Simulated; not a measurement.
## CdH2O2 (model structure): what the settings do to the optical spectrum

Aim: to see which settings the spectrum of CdH2O2 (model structure) depends on, and what each costs. The cell was made here by substitution or stacking, whether or not such a phase is known.

Main program and level: unnamed code; DFT, PBE, plane-wave PAW, default files, scalar-relativistic, independent-particle optical response without local fields.

### 1. Starting point

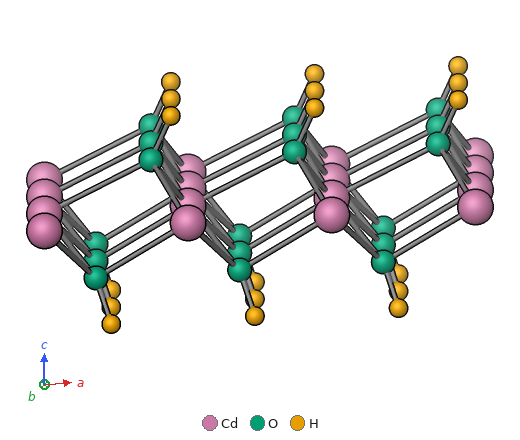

Start, viewed nearly edge on; cadmium pink, oxygen teal, hydrogen orange. 3×3×1 cells are drawn. Some periodic images of atoms are drawn too.

The cell holds 5 atoms: 1 Cd, 2 O and 2 H. Its edges and angles: a = 3.428 Å, b = 3.428 Å, c = 32.186 Å, α = 90.0°, β = 90.0°, γ = 62.1°. All Zn replaced by Cd in a single layer of ZnH2O2. Vacuum lies along c. The height across the vacuum is the one that the program set for its solve, not the one typed.

### 2. Relaxation

The structure was built or cut out here, so it is relaxed before any spectrum is computed.

This step: DFT, PBE, plane-wave PAW, default files, scalar-relativistic, relaxation.

Contents of input.yaml:

```yaml
crystal:
  lattice:
    - [3.42795051, 0.0, 0.0]
    - [1.60602285, 3.02845427, 0.0]
    - [0.0, 0.0, 19.94594595]
  atoms:
    - { symbol: Cd, position: [0.0, 0.0, 0.5] }
    - { symbol: O, position: [0.35862698, 0.25933298, 0.44231128] }
    - { symbol: O, position: [0.74066702, 0.64137302, 0.55768872] }
    - { symbol: H, position: [0.46454959, 0.12078159, 0.39488611] }
    - { symbol: H, position: [0.87921841, 0.53545041, 0.60511389] }
  periodic: [true, true, false]
kpoints:
  mp_grid: { grid: [9, 9, 1] }
scf:
  occupations: { method: fermi_dirac, width: 0.05 }
hamiltonian:
  xc: pbe
  pseudopotentials: { kind: paw }
output:
  forces: true
  stress: true
relax:
  f_tol: 0.02
  max_steps: 50
  cell: {}
```

Launch:

```sh
$ dft run input.yaml --threads 4 --pin off --max-ram 8192MiB --backend cpu --events-out ev --progress --plain --runs-dir out
```

Numbers of over 12 decimals in the logs are rounded to 6 here.

The program printed:

```text
[...]
cell:  # Å, volume = 356.5773 Å³
    - [3.574695, 0.061899, 0]
    - [1.729459, 3.129097, 0]
    - [0, 0, 32.186384]
  atoms:
    - { symbol: Cd, position: [0.088608, -0.088608, 0.309851] }
    - { symbol: O, position: [0.422022, 0.244809, 0.275891] }
    - { symbol: O, position: [0.755191, 0.577978, 0.343811] }
    - { symbol: H, position: [0.421774, 0.244533, 0.245809] }
    - { symbol: H, position: [0.755467, 0.578226, 0.373893] }
[key lines of the parts left out:]
SCF converged after 6 iterations
Free energy (F): -9421.171222 eV
Fermi energy:    -3.296029 eV
P = ½ c Tr σ = 0.0115 N/m
```

Wall time 25 s (4 threads of Intel Xeon Platinum 8488C (Sapphire Rapids), shared host); peak memory 0.71 GiB.

With the open boundary the program solves in a cell lengthened to 32.2 Å along the normal; volumes below are of that cell.

Step by step:

```tsv
step	energy less that of the first step (eV)	largest force component (eV/Å)	volume (Å³)
1	0.0000	2.9988	334.14
2	-0.2817	1.5284	345.81
3	-0.3749	0.5699	355.02
4	-0.4278	0.1328	348.87
5	-0.4444	0.1548	351.30
6	-0.4494	0.0096	353.30
7	-0.4493	0.0016	353.54
8*	-0.4673	0.0044	353.54
9	-0.4667	0.0129	356.04
10	-0.4664	0.0007	356.58
11*	-0.4685	0.0010	356.58
```

Relaxation steps marked * repeat the geometry before them on a plane-wave basis chosen anew for their cell, so energy and pressure can jump there.

The run keeps the 2 symmetry operations that it works with, so distortions that break them were not tested.

```tsv
cell as run	before	after	change
a (Å)	3.428	3.575	+4.3 %
b (Å)	3.428	3.575	+4.3 %
γ (°)	62.06	60.08	-3.2 %
```

The atoms that moved most (Å, along periodic axes as changes of fractional coordinates times the final cell, across vacuum about the mean position):

```tsv
atom	dx	dy	dz	length
H5	-0.368	0.126	-0.035	0.391
H4	0.061	0.385	0.035	0.391
Cd1	0.164	-0.272	0.000	0.317
O2	0.202	-0.042	0.058	0.214
O3	-0.058	-0.197	-0.058	0.214
```

The relaxed structure:

```xyz
5
Lattice="3.5747 0.0619 0.0000 1.7295 3.1291 0.0000 0.0000 0.0000 32.1864" Properties=species:S:1:pos:R:3
Cd    0.1635   -0.2718    9.9730
O     1.9320    0.7922    8.8799
O     3.6992    1.8553   11.0660
H     1.9306    0.7913    7.9117
H     3.7006    1.8561   12.0343
```

The relaxation ends with a largest force component of 0.0010 eV/Å.

### 3. Spectrum

The spectrum is a sum over vertical transitions between filled and empty bands at the fixed density, so many empty bands are needed.

This step: DFT, PBE, plane-wave PAW, default files, scalar-relativistic, independent-particle optical response without local fields.

Contents of input.yaml:

```yaml
crystal:
  lattice:
    - [3.5746948391, 0.0618993027, 0.0]
    - [1.7294592743, 3.1290965685, 0.0]
    - [0.0, 0.0, 19.12]
  atoms:
    - { symbol: Cd, position: [0.0886082226, -0.0886082226, 0.5] }
    - { symbol: O, position: [0.4220220728, 0.2448093028, 0.4428321526] }
    - { symbol: O, position: [0.7551906972, 0.5779779272, 0.5571678474] }
    - { symbol: H, position: [0.4217743189, 0.2445333115, 0.3921925018] }
    - { symbol: H, position: [0.7554666885, 0.5782256811, 0.6078074982] }
kpoints:
  mp_grid: { grid: [9, 9, 1] }
scf:
  occupations: { method: fixed }
hamiltonian:
  xc: pbe
  pseudopotentials: { kind: paw }
output:
  optics:
    e_range: [0, 12]
    de: 0.05
    sigma: 0.1
    nscf_kmesh: { grid: [12, 12, 1] }
    bands: { spectra_wanted_up_to: 12 }
```

The program printed:

```text
[...]
Crystal: 5 atoms, lattice volume = 211.821 Å³
Basis set: ecut = 420 eV, 4077 PW (Γ)
Bands: 22, of which v1, the nominal top of the filled ones, is band 17 counted from 1 (16 counted from 0)
[...]
k-points: 25 of 81 (time reversal used)
[...]
SCF 1 converged in 10 iterations: F = -9421.171403 eV  dr2 = 3.97e-13
[...]
SCF converged after 10 iterations
Free energy (F): -9421.171403 eV
[...]
Fermi energy:    -2.126359 eV
[...]
(head of the table of spectra)
# eps_inf(xx yy zz) = 1.664714 1.664867 1.528917
# eps_inf_bands = all
# eps_inf_summed_bands(xx yy zz) = 1.574410 1.574563 1.451969
# eps_inf_completed(xx yy zz) = 1.664714 1.664867 1.528917
# k_sum = mesh_cells
# eps2_relative_error = 0.0019
# eps_inf_relative_error = 0.0049
# f_sum_n_eff(xx yy zz) = 8.284796 8.283995 10.596692 of n_electrons = 34.000000
# f_sum_n_eff_momentum_only(xx yy zz) = 7.200860 7.200446 9.335075
# n_bands = 46
# n_bands_set_by = photon_energy
# valid_up_to_ev = 16.753065
# evaluated_top_ev = 120.100000
# all_electron_strengths = true
# band_completion = completed
# lanczos_steps = 10
# wanted_up_to_ev = 12.000000
# change_inside_cells = 0.0010 (estimated)
```

It took 19 s on 4 threads; peak memory 1.1 GiB; 73 s of CPU time.

Numbers from this step:

* static polarisability along x: 1.011 Å
* onset (0.5 % absorbance, or the direct gap if higher): 3.091 eV
* strongest absorbance peak: 11.68 eV
* peak absorbance: 6.650 %
* least direct gap on the mesh: 2.293 eV
* bands summed: 46
* spectra valid up to: 16.75 eV
* program's estimate of the k-sum error in Im epsilon: 0.19 %
* electrons in the f-sum: 8.285

The absorbance of the free sheet, E ∥ x or y has structure finer than the step of the table below, so its rows give means over 0.5 eV, whole bins alone (the curve runs from 0 to 12 eV). Peaks (eV: height): 3.65: 2.73, 7.80: 5.88, 10.45: 6.08, 11.70: 6.63.

Absorbance of the free sheet, E ∥ x or y against photon energy; means over each step:

```tsv
photon energy (eV)	absorbance of the free sheet, E ∥ x or y (%)
2.0	5.7e-4
2.5	0.103
3.0	0.565
3.5	2.43
4.0	2.34
4.5	1.89
5.0	1.65
5.5	2.31
6.0	2.65
6.5	2.67
7.0	3.30
7.5	4.23
8.0	4.71
8.5	4.22
9.0	3.98
9.5	3.59
10.0	3.76
10.5	5.15
11.0	3.44
11.5	5.66
```

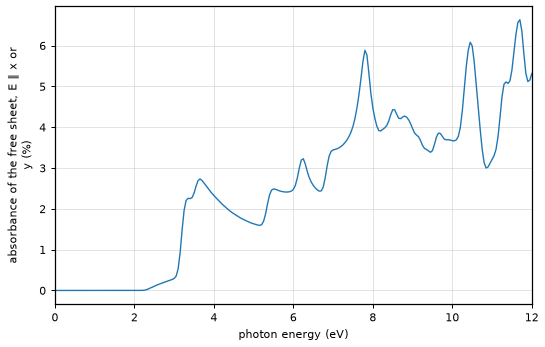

Absorbance of the free sheet, E ∥ x or y against photon energy.

### 4. Biaxial strain, x -4.0 %, y -4.0 %

Deforming the cell changes overlaps and with them gaps and oscillator strengths.

input.yaml, as its differences from that of step 3:

```diff
@@ -2,4 +2,4 @@
   lattice:
-    - [3.5746948391, 0.0618993027, 0.0]
-    - [1.7294592743, 3.1290965685, 0.0]
+    - [3.4317070456, 0.0594233306, 0.0]
+    - [1.6602809033, 3.0039327058, 0.0]
     - [0.0, 0.0, 19.12]
```

The program printed:

```text
[...]
Crystal: 5 atoms, lattice volume = 195.214 Å³
Basis set: ecut = 420 eV, 3803 PW (Γ)
Bands: 22, of which v1, the nominal top of the filled ones, is band 17 counted from 1 (16 counted from 0)
[...]
k-points: 25 of 81 (time reversal used)
[...]
SCF 1 converged in 9 iterations: F = -9421.053948 eV  dr2 = 6.05e-12
[...]
SCF converged after 9 iterations
Free energy (F): -9421.053948 eV
[...]
Fermi energy:    -1.538290 eV
[...]
(head of the table of spectra)
# eps_inf(xx yy zz) = 1.662234 1.662408 1.563635
# eps_inf_bands = all
# eps_inf_summed_bands(xx yy zz) = 1.568604 1.568775 1.483480
# eps_inf_completed(xx yy zz) = 1.662234 1.662408 1.563635
# k_sum = mesh_cells
# eps2_relative_error = 0.0019
# eps_inf_relative_error = 0.0055
# f_sum_n_eff(xx yy zz) = 8.648257 8.647517 10.889667 of n_electrons = 34.000000
# f_sum_n_eff_momentum_only(xx yy zz) = 7.414058 7.413455 9.527217
# n_bands = 46
# n_bands_set_by = photon_energy
# valid_up_to_ev = 17.166221
# evaluated_top_ev = 121.100000
# all_electron_strengths = true
# band_completion = completed
# lanczos_steps = 9
# wanted_up_to_ev = 12.000000
# change_inside_cells = 0.0010 (estimated)
```

It took 17 s on 4 threads; peak memory 1.1 GiB; 66 s of CPU time.

Numbers from this step:

* static polarisability along x: 1.008 Å
* onset (0.5 % absorbance, or the direct gap if higher): 3.130 eV
* strongest absorbance peak: 11.86 eV
* peak absorbance: 5.771 %
* least direct gap on the mesh: 2.188 eV
* spectra valid up to: 17.17 eV
* electrons in the f-sum: 8.648

The atoms keep their fractional positions in the strained cell; they aren't relaxed.

The absorbance of the free sheet has structure finer than the step of the table below, so its rows give means over 0.5 eV, whole bins alone (the curve runs from 0 to 12 eV). Peaks (eV: height): base run 3.65: 2.73, 7.80: 5.88, 10.45: 6.08, 11.70: 6.63; biaxial strain, x -4.0 %, y -4.0 % 3.50: 2.64, 9.05: 5.71, 10.45: 5.54, 11.85: 5.77.

The runs together. Table of absorbance of the free sheet by photon energy; means over each step:

```tsv
photon energy (eV)	base run (%)	biaxial strain, x -4.0 %, y -4.0 % (%)
1.5	0	0
2.0	5.7e-4	0.00418
2.5	0.103	0.122
3.0	0.565	0.388
3.5	2.43	2.20
4.0	2.34	2.09
4.5	1.89	1.64
5.0	1.65	1.62
5.5	2.31	2.04
6.0	2.65	2.24
6.5	2.67	2.61
7.0	3.30	3.15
7.5	4.23	3.04
8.0	4.71	3.58
8.5	4.22	4.52
9.0	3.98	5.31
9.5	3.59	4.46
10.0	3.76	4.29
10.5	5.15	5.20
11.0	3.44	3.88
11.5	5.66	4.51
```

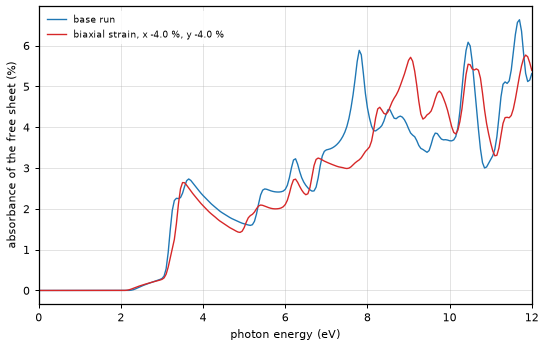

Absorbance of the free sheet against photon energy.

The static polarisability stays at 1.01 Å, the least direct gap goes from 2.29 to 2.19 eV and the onset goes from 3.09 to 3.13 eV, at about the same cost.

### 5. Uniaxial strain, x -4.0 %

input.yaml, as its differences from that of step 4:

```diff
@@ -2,4 +2,4 @@
   lattice:
-    - [3.4317070456, 0.0594233306, 0.0]
-    - [1.6602809033, 3.0039327058, 0.0]
+    - [3.4317070456, 0.0618993027, 0.0]
+    - [1.6602809033, 3.1290965685, 0.0]
     - [0.0, 0.0, 19.12]
```

The program printed:

```text
[...]
Crystal: 5 atoms, lattice volume = 203.348 Å³
Basis set: ecut = 420 eV, 3949 PW (Γ)
Bands: 22, of which v1, the nominal top of the filled ones, is band 17 counted from 1 (16 counted from 0)
[...]
k-points: 41 of 81 (time reversal used)
[...]
SCF 1 converged in 11 iterations: F = -9421.133449 eV  dr2 = 1.23e-12
[...]
SCF converged after 11 iterations
Free energy (F): -9421.133449 eV
[...]
Fermi energy:    -1.791190 eV
[...]
(head of the table of spectra)
# eps_inf(xx yy zz) = 1.658830 1.664858 1.545256
# eps_inf_bands = all
# eps_inf_summed_bands(xx yy zz) = 1.567022 1.572743 1.466665
# eps_inf_completed(xx yy zz) = 1.658830 1.664858 1.545256
# k_sum = mesh_cells
# eps2_relative_error = 0.0016
# eps_inf_relative_error = 0.0057
# f_sum_n_eff(xx yy zz) = 8.484983 8.443591 10.741865 of n_electrons = 34.000000
# f_sum_n_eff_momentum_only(xx yy zz) = 7.332467 7.280081 9.430460
# n_bands = 46
# n_bands_set_by = photon_energy
# valid_up_to_ev = 16.860653
# evaluated_top_ev = 120.300000
# all_electron_strengths = true
# band_completion = completed
# lanczos_steps = 9
# wanted_up_to_ev = 12.000000
# change_inside_cells = 0.0013 (estimated)
```

The job ended after 28 s (4 threads; peak memory 1.5 GiB; 1.8 min of CPU time).

Read-outs, printed or worked out from the files:

```
static polarisability along x                         : 1.002 Å
onset (0.5 % absorbance, or the direct gap if higher) : 3.165 eV
least direct gap on the mesh                          : 2.207 eV
spectra valid up to                                   : 16.86 eV
program's estimate of the k-sum error in Im epsilon   : 0.16 %
electrons in the f-sum                                : 8.485
```

The atoms keep their fractional positions in the strained cell; they aren't relaxed.

The static polarisability goes from 1.01 to 1.00 Å, the least direct gap goes from 2.29 to 2.21 eV and the onset goes from 3.09 to 3.16 eV, at 1.5 times the base run's time.

### 6. Cost and result

Times are for 4 threads of Intel Xeon Platinum 8488C (Sapphire Rapids), shared host. The runs compared:

```tsv
no.	run	least direct gap on the mesh (eV)	static polarisability along x (Å)	onset (0.5 % absorbance, or the direct gap if higher) (eV)	time	memory (GiB)
1	spectrum	2.293	1.011	3.091	19 s	1.1
2	biaxial strain, x -4.0 %, y -4.0 %	2.188	1.008	3.130	17 s	1.1
3	uniaxial strain, x -4.0 %	2.207	1.002	3.165	28 s	1.5
```

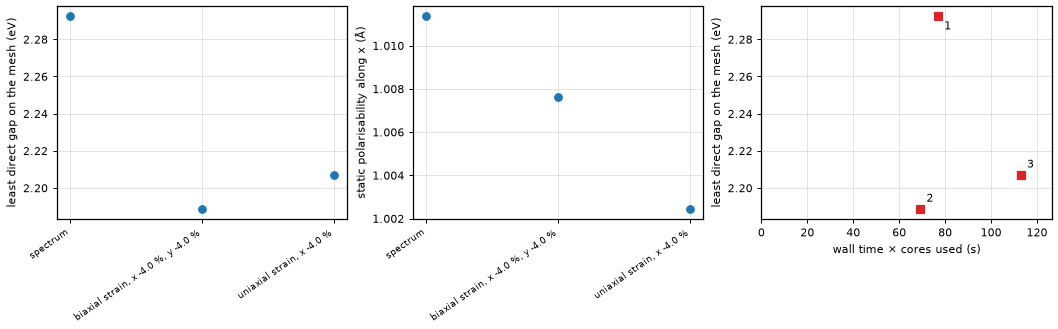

The series as plots; the last panel sets the first result against cost, with the runs numbered as in the table.

### 7. What came out

- static polarisability along x: 1.01 Å
- onset (0.5 % absorbance, or the direct gap if higher): 3.09 eV
- strongest absorbance peak: 11.7 eV
- peak absorbance: 6.65 %

The static polarisability changes by under 1 % in “uniaxial strain, x -4.0 %” and “biaxial strain, x -4.0 %, y -4.0 %”. The absorbance passes 0.5 % only at 3.09 eV, 0.80 eV above the least direct gap: the lowest transitions are weak or forbidden for this polarisation, or few states take part. Across the runs of step 6 the least direct gap on the mesh runs from 2.19 eV (biaxial strain, x -4.0 %, y -4.0 %) to 2.29 eV (spectrum), while the wall time spans a factor of 1.6. Excitons and phonon-assisted transitions are missing, and so are local fields; PBE gaps are as a rule too small, which pulls the onset down and the polarisability up. In the base run ε includes the program's bounded estimate of what the bands above those summed add. In the base run the cell is 19.1 Å high, and the in-plane polarisability is (ε − 1) times that height over 4π; a run in another cell uses its own height.

[Logs are printed without paths, hosts, clocks, repeated set-up lines and the standing remarks that a program may print on its own settings, such as how far it seeks lower states.]

[Hosts, paths, dates, database ids (printed as entryN), source tags and the programs' standing remarks are cut or masked in the printed files.]
